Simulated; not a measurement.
# Which axis? Three views of Y₂Al

Y₂Al (space group Pnma, No. 62), a = 6.602 Å, b = 5.109 Å and c = 9.488 Å. Cell and atoms were relaxed with PBE.

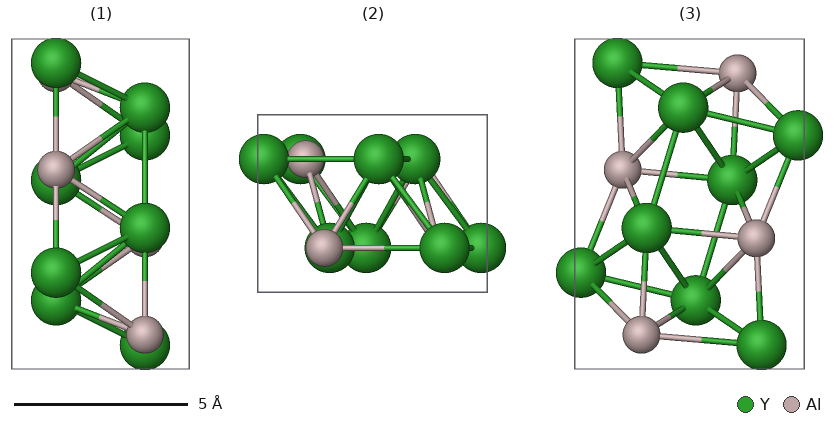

**Panel (1) looks down which axis?** Down a: its outline is spanned by b and c (5.11 by 9.49 Å), which the scale bar confirms.

**Panel (2) looks down which axis?** Down c: its outline is spanned by a and b (6.60 by 5.11 Å), which the scale bar confirms.

**Panel (3) looks down which axis?** Down b: its outline is spanned by a and c (6.60 by 9.49 Å), which the scale bar confirms.

Whether Y₂Al takes this structure at room conditions isn't tested here.

Run time: 3 min on 1 thread of Arm Neoverse V2, shared host (cell relaxation, PBE, Y2Al, 12 atoms, k-mesh 6×8×4, cutoff 420 eV).
